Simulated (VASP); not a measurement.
# Interstitial N in a supercell of PtSe2 (Sudovikovite), part 3 of 5

How easily does interstitial N form in PtSe2 (Sudovikovite)? The host is relaxed first, then a supercell is run with and without the defect. The start is a cell from a database of measured crystal structures.

VASP 6.6.1, plane waves and PAW; the level of theory is named at each step.

So far. Step 2 (The host at zero pressure): An edge changed by 5 % against the database cell. In a metal the coarse mesh may share the blame. Step 3 (The supercell without the defect): The host is treated as a metal, as its relaxation found a gap under 0.3 eV or none, and only the neutral defect is run.

The database entry behind the starting cell has ideal inner coordinates that were not refined, so it need not match the best structure at ambient conditions.

## 4. Relaxing the atoms

This step: LDA; plane waves and PAW (N) (VASP 6.6.1).

System of this step: N2. The cell holds 2 atoms: 2 N. Cell: a = 11.000 Å, b = 11.500 Å, c = 14.000 Å, α = 90.0°, β = 90.0°, γ = 90.0°. Vacuum lies along a, b and c.

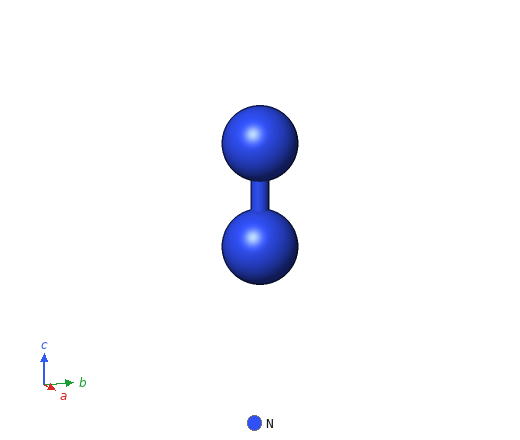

The cell of this step (nitrogen blue).

The reference for N is the N2 molecule, relaxed in a box at the cutoff of the large cell.

Contents of INCAR:

```
SYSTEM = N
PREC = Normal
ENCUT = 400
EDIFF = 1E-05
NELM = 120
ISMEAR = 0
SIGMA = 0.01
LREAL = Auto
ALGO = Fast
GGA = CA
NBANDS = 11
LORBIT = 11
LWAVE = .FALSE.
LCHARG = .FALSE.
NCORE = 4
LASPH = .TRUE.
IBRION = 2
NSW = 20
ISIF = 2
EDIFFG = -0.03
POTIM = 0.4
MAXMIX = 40
ISYM = 0
```

Contents of POSCAR:

```
N
1.0
   11.0000000000      0.0000000000      0.0000000000
    0.0000000000     11.5000000000      0.0000000000
    0.0000000000      0.0000000000     14.0000000000
N
2
Direct
    0.5000000000      0.5000000000      0.4607142900
    0.5000000000      0.5000000000      0.5392857100
```

Contents of KPOINTS:

```
Automatic mesh
0
Gamma
1 1 1
0 0 0
```

The projector-augmented-wave data sets are N (LDA family, release 64).

Started as:

```console
$ mpirun -np 4 vasp_gam
```

What it wrote:

```text
[banner, memory and clock lines left out]
running    4 mpi-ranks, on    1 nodes
 distrk:  each k-point on    4 cores,    1 groups
 distr:  one band on    4 cores,    1 groups

 POSCAR found type information on POSCAR N
 POSCAR found :  1 types and       2 ions
|                                                                             |
|               ----> ADVICE to this user running VASP <----                  |
|                                                                             |
|     You have a (more or less) 'small supercell' and for smaller cells       |
|     it is recommended to use the reciprocal-space projection scheme!        |
|     The real-space optimization is not efficient for small cells and it     |
|     is also less accurate ...                                               |
|     Therefore, set LREAL=.FALSE. in the INCAR file.                         |
|                                                                             |

 LDA part: xc-table for (Slater(with rela. corr.)+CA(PZ))
 , standard interpolation
 POSCAR, INCAR and KPOINTS ok, starting setup
 FFT: planning ... GRIDC
 FFT: planning ... GRID_SOFT
 FFT: planning ... GRID
 WAVECAR not read
 entering main loop
       N       E                     dE             d eps       ncg     rms          rms(c)
DAV:   1     0.100228453755E+03    0.10023E+03   -0.21352E+03    30   0.391E+02
DAV:   2     0.126235124054E+02   -0.87605E+02   -0.87367E+02    41   0.752E+01
DAV:   3    -0.163426870033E+02   -0.28966E+02   -0.28951E+02    28   0.773E+01
DAV:   4    -0.184626736736E+02   -0.21200E+01   -0.21199E+01    44   0.250E+01
DAV:   5    -0.184645052765E+02   -0.18316E-02   -0.18316E-02    25   0.685E-01    0.812E+00
RMM:   6    -0.176736535687E+02    0.79085E+00   -0.10107E+00    22   0.659E+00    0.457E+00
RMM:   7    -0.174943235156E+02    0.17933E+00   -0.11801E+00    22   0.686E+00    0.116E+00
RMM:   8    -0.174885734503E+02    0.57501E-02   -0.19732E-01    22   0.321E+00    0.402E-01
RMM:   9    -0.174834558004E+02    0.51176E-02   -0.20516E-02    22   0.105E+00    0.630E-02
RMM:  10    -0.174855920808E+02   -0.21363E-02   -0.74543E-03    22   0.562E-01    0.106E-01
RMM:  11    -0.174863650509E+02   -0.77297E-03   -0.12148E-03    22   0.259E-01    0.169E-02
RMM:  12    -0.174867177318E+02   -0.35268E-03   -0.16675E-04    22   0.900E-02    0.122E-02
RMM:  13    -0.174877517829E+02   -0.10341E-02   -0.23845E-04    22   0.795E-02    0.157E-02
RMM:  14    -0.174877874670E+02   -0.35684E-04   -0.78863E-05    21   0.385E-02    0.431E-03
RMM:  15    -0.174880860466E+02   -0.29858E-03   -0.31010E-05    21   0.327E-02    0.789E-03
RMM:  16    -0.174881637256E+02   -0.77679E-04   -0.12970E-05    18   0.188E-02    0.255E-03
RMM:  17    -0.174882114700E+02   -0.47744E-04   -0.93521E-06    17   0.185E-02    0.500E-03
RMM:  18    -0.174882168028E+02   -0.53328E-05   -0.14675E-06    17   0.850E-03
   1 F= -.17488217E+02 E0= -.17488217E+02  d E =-.174882E+02
 curvature:   0.00 expect dE= 0.000E+00 dE for cont linesearch  0.000E+00
 trial: gam= 0.00000 g(F)=  0.236E-01 g(S)=  0.000E+00 ort = 0.000E+00 (trialstep = 0.100E+01)
 search vector abs. value=  0.236E-01
 bond charge predicted
       N       E                     dE             d eps       ncg     rms          rms(c)
DAV:   1    -0.174009217266E+02    0.87290E-01   -0.50414E+00    22   0.184E+01    0.102E+00
RMM:   2    -0.173799409776E+02    0.20981E-01   -0.68341E-02    22   0.198E+00    0.461E-01
RMM:   3    -0.173773561719E+02    0.25848E-02   -0.14164E-02    22   0.941E-01    0.174E-01
RMM:   4    -0.173804367934E+02   -0.30806E-02   -0.11254E-03    22   0.238E-01    0.113E-01
RMM:   5    -0.173832483689E+02   -0.28116E-02   -0.84648E-04    22   0.169E-01    0.519E-02
RMM:   6    -0.173833473450E+02   -0.98976E-04   -0.53577E-04    22   0.131E-01    0.295E-02
RMM:   7    -0.173836221312E+02   -0.27479E-03   -0.19851E-04    23   0.760E-02    0.172E-02
RMM:   8    -0.173837847336E+02   -0.16260E-03   -0.16564E-05    19   0.264E-02    0.136E-02
RMM:   9    -0.173838178641E+02   -0.33130E-04   -0.71865E-06    17   0.167E-02    0.721E-03
RMM:  10    -0.173838446664E+02   -0.26802E-04   -0.14236E-05    17   0.236E-02    0.256E-03
RMM:  11    -0.173838545652E+02   -0.98988E-05   -0.12357E-06    17   0.681E-03
   2 F= -.17383855E+02 E0= -.17383855E+02  d E =0.104362E+00
 trial-energy change:    0.104362  1 .order    0.097596   -0.023621    0.218813
 step:   0.0845(harm=  0.0974)  dis= 0.00180  next Energy=   -17.489210 (dE=-0.994E-03)
 bond charge predicted
       N       E                     dE             d eps       ncg     rms          rms(c)
DAV:   1    -0.175024323655E+02   -0.11859E+00   -0.42117E+00    22   0.168E+01    0.966E-01
RMM:   2    -0.174891479127E+02    0.13284E-01   -0.46350E-02    22   0.173E+00    0.218E-01
RMM:   3    -0.174890295785E+02    0.11833E-03   -0.93274E-03    22   0.720E-01    0.721E-02
RMM:   4    -0.174891684256E+02   -0.13885E-03   -0.26856E-03    22   0.337E-01    0.285E-02
RMM:   5    -0.174892171488E+02   -0.48723E-04   -0.40554E-04    22   0.134E-01    0.257E-02
RMM:   6    -0.174892229436E+02   -0.57948E-05   -0.87178E-05    22   0.493E-02
   3 F= -.17489223E+02 E0= -.17489223E+02  d E =-.100614E-02
 curvature:  -0.05 expect dE=-0.402E-10 dE for cont linesearch -0.397E-10
 trial: gam= 0.00000 g(F)=  0.825E-09 g(S)=  0.000E+00 ort =-0.439E-05 (trialstep = 0.817E+00)
 search vector abs. value=  0.925E-09
 reached required accuracy - stopping structural energy minimisation
```

Run time: 5.2 s. Hardware: 4 MPI ranks of Intel Xeon 6975P-C (Granite Rapids), shared host; peak memory 0.7 GiB.

Parts of OUTCAR (step 4):

```text
 Found      1 irreducible k-points:

   k-points           NKPTS =      1   k-points in BZ     NKDIM =      1   number of bands    NBANDS=     11

   dimension x,y,z NGX =    54 NGY =   56 NGZ =   70
   dimension x,y,z NGXF=   108 NGYF=  112 NGZF=  140

   ENCUT  =  400.0 eV  29.40 Ry    5.42 a.u.  17.94 18.75 22.83*2*pi/ulx,y,z

   NELECT =      10.0000    total number of electrons

 E-fermi : -10.2310

 k-point     1 :       0.0000    0.0000    0.0000
  band No.  band energies     occupation
      1     -28.2931      2.00000
      2     -13.3575      2.00000
      3     -11.8003      2.00000
      4     -11.7992      2.00000
      5     -10.2834      2.00000
      6      -2.2006      0.00000
      7      -2.1995      0.00000
      8      -0.1367      0.00000
      9       0.6216      0.00000
     10       0.6365      0.00000
    ...

  Total       -0.9462862     -0.9126152     -0.9813120      0.0000451      0.0000211     -0.0000228
  in kB       -0.8560804     -0.8256191     -0.8877673      0.0000408      0.0000191     -0.0000207
  external PRESSURE =      -0.8564889 kB  Pullay stress =       0.0000000 kB

  energy-cutoff  :      400.00
  volume of cell :     1771.00
      direct lattice vectors                 reciprocal lattice vectors
    11.000000000  0.000000000  0.000000000     0.090909091  0.000000000  0.000000000
     0.000000000 11.500000000  0.000000000     0.000000000  0.086956522  0.000000000
     0.000000000  0.000000000 14.000000000     0.000000000  0.000000000  0.071428571

 POSITION                                       TOTAL-FORCE (eV/Angst)
 -----------------------------------------------------------------------------------
      5.50000      5.75000      6.44820        -0.000009      0.000008      0.000103
      5.50000      5.75000      7.55180         0.000009     -0.000008     -0.000103
 -----------------------------------------------------------------------------------
    total drift:                                0.000026     -0.000004      0.000003

  FREE ENERGIE OF THE ION-ELECTRON SYSTEM (eV)
  ---------------------------------------------------
  free  energy   TOTEN  =       -17.4892229436 eV

  energy  without entropy=      -17.4892229436  energy(sigma->0) =      -17.48922294

 total charge
# of ion       s       p       d       tot
------------------------------------------
    1        1.377   2.467   0.000   3.844
    2        1.377   2.467   0.000   3.844
--------------------------------------------------
tot          2.754   4.934   0.000   7.688

[... 1 part as in an earlier step ...]

[... 3 further parts left out ...]
```

CONTCAR:

```
N
   1.00000000000000
    11.0000000000000000    0.0000000000000000    0.0000000000000000
     0.0000000000000000   11.5000000000000000    0.0000000000000000
     0.0000000000000000    0.0000000000000000   14.0000000000000000
  N
     2
Direct
     0.5000000079627038    0.4999999942144446    0.4605854578161220
     0.4999999920372961    0.5000000057855554    0.5394145421838780
```

Relaxation path:

```
step  energy less that of the first step (eV)  largest force (eV/Å)
   1                                   0.0000                0.5532
   2                                   0.1044                5.1245
   3                                  -0.0010                0.0001
```

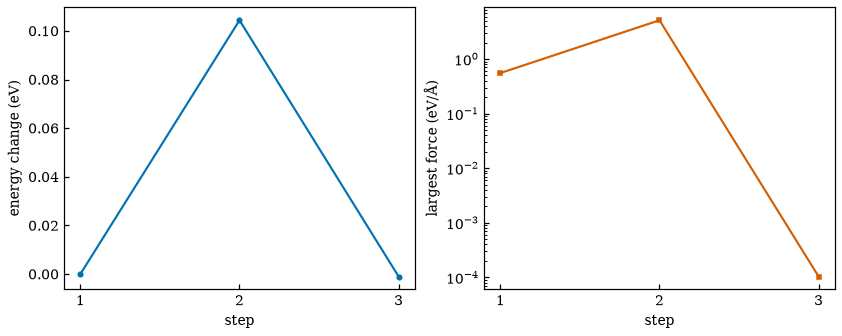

Energy and largest force along the relaxation.

Numbers from this step:

| Property | Result |
| --- | --- |
| electronic cycles | 35 |
| electrons | 10 |
| free energy (TOTEN) | -17.49 eV |
| gap between the highest filled and lowest empty level | 8.083 eV |

The run ended after 3 ionic steps, 0.001 eV below its first step, once the forces on the free atoms met EDIFFG = -0.03.

Energy at zero smearing: -17.48922 eV.

## 5. Reference Pt

This step: LDA; plane waves and PAW (Pt) (VASP 6.6.1).

System of this step: Pt. It takes space group Fm-3m (No. 225, cubic). Conventional cell: a = 3.920 Å, b = 3.920 Å, c = 3.920 Å, α = 90.00°, β = 90.00°, γ = 90.00°. Nearest to Pt lie 12 Pt at 2.77 Å.

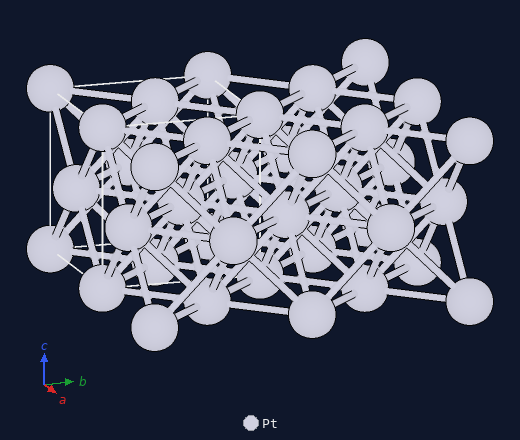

The cell of this step (platinum light grey). 2×2×1 conventional cells are drawn. Some periodic images of atoms are drawn too.

Pt is not exchanged here; its energy serves the host's formation enthalpy.

Contents of INCAR:

```
SYSTEM = Pt
PREC = Normal
ENCUT = 400
EDIFF = 1E-05
NELM = 120
ISMEAR = 1
SIGMA = 0.1
LREAL = Auto
ALGO = Fast
GGA = CA
NBANDS = 11
LASPH = .TRUE.
LORBIT = 11
LWAVE = .FALSE.
LCHARG = .FALSE.
KPAR = 4
IBRION = 2
NSW = 25
ISIF = 3
EDIFFG = -0.02
POTIM = 0.4
```

Contents of POSCAR:

```
Pt
1.0
    0.0000000000      1.9600000000      1.9600000000
    1.9600000000      0.0000000000      1.9600000000
    1.9600000000      1.9600000000      0.0000000000
Pt
1
Direct
    0.0000000000      0.0000000000      0.0000000000
```

Contents of KPOINTS:

```
Automatic mesh
0
Gamma
12 12 12
0 0 0
```

The projector-augmented-wave data sets are Pt (LDA family, release 64).

Started as:

```console
$ mpirun -np 4 vasp_std
```

What it wrote:

```text
[banner, memory and clock lines left out]
running    4 mpi-ranks, on    1 nodes
 distrk:  each k-point on    1 cores,    4 groups
 distr:  one band on    1 cores,    1 groups

 POSCAR found type information on POSCAR Pt
 POSCAR found :  1 types and       1 ions
 [... a notice as in an earlier step ...]

 LDA part: xc-table for (Slater(with rela. corr.)+CA(PZ))
 , standard interpolation
 POSCAR, INCAR and KPOINTS ok, starting setup
 FFT: planning ... GRIDC
 FFT: planning ... GRID_SOFT
 FFT: planning ... GRID
 WAVECAR not read
 entering main loop
       N       E                     dE             d eps       ncg     rms          rms(c)
DAV:   1     0.289378160053E+02    0.28938E+02   -0.45077E+03  1704   0.663E+02
DAV:   2    -0.746648245973E+01   -0.36404E+02   -0.34944E+02  1833   0.152E+02
DAV:   3    -0.793566006192E+01   -0.46918E+00   -0.46566E+00  1839   0.159E+01
DAV:   4    -0.793753376847E+01   -0.18737E-02   -0.18736E-02  1833   0.122E+00
DAV:   5    -0.793754814722E+01   -0.14379E-04   -0.14378E-04  1851   0.980E-02    0.133E+01
RMM:   6    -0.754904260059E+01    0.38851E+00   -0.38867E-01  1584   0.521E+00    0.684E+00
RMM:   7    -0.750826476437E+01    0.40778E-01   -0.67364E-02  1584   0.231E+00    0.260E+00
RMM:   8    -0.750441881372E+01    0.38460E-02   -0.12266E-02  1584   0.964E-01    0.754E-01
RMM:   9    -0.750365561588E+01    0.76320E-03   -0.16747E-03  1584   0.342E-01    0.484E-02
RMM:  10    -0.750367507117E+01   -0.19455E-04   -0.17887E-04  1560   0.983E-02    0.561E-02
RMM:  11    -0.750367678177E+01   -0.17106E-05   -0.16172E-05  1234   0.279E-02
   1 F= -.75036768E+01 E0= -.75029599E+01  d E =-.750368E+01
 curvature:   0.00 expect dE= 0.000E+00 dE for cont linesearch  0.000E+00
 trial: gam= 0.00000 g(F)=  0.334E-63 g(S)=  0.287E-01 ort = 0.000E+00 (trialstep = 0.100E+01)
 search vector abs. value=  0.287E-01
 bond charge predicted
       N       E                     dE             d eps       ncg     rms          rms(c)
DAV:   1    -0.776818562286E+01   -0.26451E+00   -0.59436E+00  1629   0.229E+01    0.442E+00
RMM:   2    -0.750058215049E+01    0.26760E+00   -0.26896E-01  1584   0.435E+00    0.137E+00
RMM:   3    -0.748127059287E+01    0.19312E-01   -0.36417E-02  1584   0.167E+00    0.622E-01
RMM:   4    -0.748220663125E+01   -0.93604E-03   -0.38770E-03  1584   0.546E-01    0.921E-02
RMM:   5    -0.748229243218E+01   -0.85801E-04   -0.53311E-04  1582   0.178E-01    0.402E-02
RMM:   6    -0.748229923819E+01   -0.68060E-05   -0.60686E-05  1463   0.618E-02
   2 F= -.74822992E+01 E0= -.74814597E+01  d E =0.213775E-01
 trial-energy change:    0.021378  1 .order    0.022420   -0.028714    0.073555
 step:   0.2935(harm=  0.2808)  dis= 0.00000  next Energy=    -7.507916 (dE=-0.424E-02)
 bond charge predicted
       N       E                     dE             d eps       ncg     rms          rms(c)
DAV:   1    -0.764689304807E+01   -0.16460E+00   -0.29246E+00  1629   0.161E+01    0.259E+00
RMM:   2    -0.751449747812E+01    0.13240E+00   -0.14601E-01  1584   0.318E+00    0.125E+00
RMM:   3    -0.750726197326E+01    0.72355E-02   -0.13960E-02  1584   0.105E+00    0.657E-01
RMM:   4    -0.750755149835E+01   -0.28953E-03   -0.13621E-03  1584   0.323E-01    0.919E-02
RMM:   5    -0.750760913411E+01   -0.57636E-04   -0.20850E-04  1556   0.101E-01    0.230E-02
RMM:   6    -0.750761017535E+01   -0.10412E-05   -0.12764E-05  1244   0.281E-02
   3 F= -.75076102E+01 E0= -.75068665E+01  d E =-.393339E-02
 curvature:  -0.14 expect dE=-0.672E-07 dE for cont linesearch -0.672E-07
 trial: gam= 0.00000 g(F)=  0.755E-63 g(S)=  0.479E-06 ort =-0.117E-03 (trialstep = 0.859E+00)
 search vector abs. value=  0.479E-06
 reached required accuracy - stopping structural energy minimisation
```

Wall time 2.8 s (4 MPI ranks); peak memory 0.42 GiB; 9 s of CPU time.

Parts of OUTCAR (step 5):

```text
   k-points           NKPTS =     72   k-points in BZ     NKDIM =     72   number of bands    NBANDS=     11

   ENCUT  =  400.0 eV  29.40 Ry    5.42 a.u.   4.52  4.52  4.52*2*pi/ulx,y,z

   NELECT =      10.0000    total number of electrons

 E-fermi :  11.5290

 k-point     1 :       0.0000    0.0000    0.0000
  band No.  band energies     occupation
    ...
      2       7.5777      2.00000
      3       7.5777      2.00000
      4       7.5777      2.00000
      5       9.8390      2.00000
      6       9.8390      2.00000
      7      26.0674      0.00000
      8      31.0937      0.00000
      9      31.0937      0.00000
     10      31.0937      0.00000
     11      36.6105      0.00000

  Total        0.0020335      0.0020335      0.0020335      0.0000000      0.0000000      0.0000000
  in kB        0.2200511      0.2200511      0.2200511      0.0000000      0.0000000      0.0000000
  external PRESSURE =       0.2200511 kB  Pullay stress =       0.0000000 kB

 POSITION                                       TOTAL-FORCE (eV/Angst)
 -----------------------------------------------------------------------------------
      0.00000      0.00000      0.00000         0.000000      0.000000     -0.000000
 -----------------------------------------------------------------------------------
    total drift:                               -0.000000     -0.000000     -0.000000

  FREE ENERGIE OF THE ION-ELECTRON SYSTEM (eV)
  ---------------------------------------------------
  free  energy   TOTEN  =        -7.5076101753 eV

  energy  without entropy=       -7.5053791543  energy(sigma->0) =       -7.50686650

[... 1 part as in an earlier step ...]

[... 15 further parts left out ...]
```

CONTCAR:

```
Pt
   1.00000000000000
    -0.0000000000000000    1.9489452254743473    1.9489452254743473
     1.9489452254743473    0.0000000000000000    1.9489452254743473
     1.9489452254743473    1.9489452254743473   -0.0000000000000000
  Pt
     1
Direct
     0.0000000000000000    0.0000000000000000    0.0000000000000000
```

The run keeps the 48 symmetry operations of its start, so it cannot find a distortion of lower symmetry.

The steps of the relaxation:

```
step  energy less that of the first step (eV)  largest force (eV/Å)  pressure (GPa)  volume (Å³)
   1                                   0.0000                0.0000           -5.30        15.06
   2                                   0.0214                0.0000           14.39        14.21
   3                                  -0.0039                0.0000            0.02        14.81
```

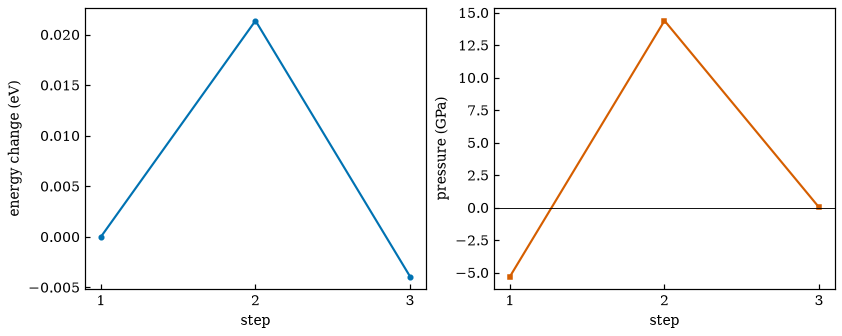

Energy and pressure along the relaxation.

```
conventional cell, symmetrised  before  after  change
                         a (Å)   3.920  3.898  -0.6 %
                         b (Å)   3.920  3.898  -0.6 %
                         c (Å)   3.920  3.898  -0.6 %
              volume (Å³/atom)   15.06  14.81  -1.7 %
```

The relaxed structure:

```cif
data_structure
_symmetry_space_group_name_H-M 'P 1'
_symmetry_Int_Tables_number 1
_cell_length_a 2.7562
_cell_length_b 2.7562
_cell_length_c 2.7562
_cell_angle_alpha 60.000
_cell_angle_beta 60.000
_cell_angle_gamma 60.000
_cell_volume 14.81
loop_
_atom_site_label
_atom_site_type_symbol
_atom_site_fract_x
_atom_site_fract_y
_atom_site_fract_z
_atom_site_occupancy
Pt1 Pt 0.00000 0.00000 0.00000 1
```

Numbers from this step:

* electronic cycles: 23
* free energy (TOTEN): -7.508 eV
* energy at zero smearing: -7.507 eV
* Fermi energy: 11.53 eV

The run ended after 3 ionic steps, 0.004 eV below its first step, once forces and stress met EDIFFG = -0.02.

Energy at zero smearing: -7.50687 eV.

(Part 3 of 5 ends here.)

[Lines on the potential files, build, host, timing and source positions are cut from VASP's logs without a mark.]

[Logs are printed without paths, hosts, clocks, repeated set-up lines and the standing remarks that a program may print on its own settings, such as how far it seeks lower states.]

[Hosts, paths, dates, database ids (printed as entryN), source tags and the programs' standing remarks are cut or masked in the printed files.]

[Runs that stopped without an error message from VASP are left out.]

[In band tables of VASP the shares of atoms and orbitals are scaled to a sum of 1 inside the atoms' spheres.]
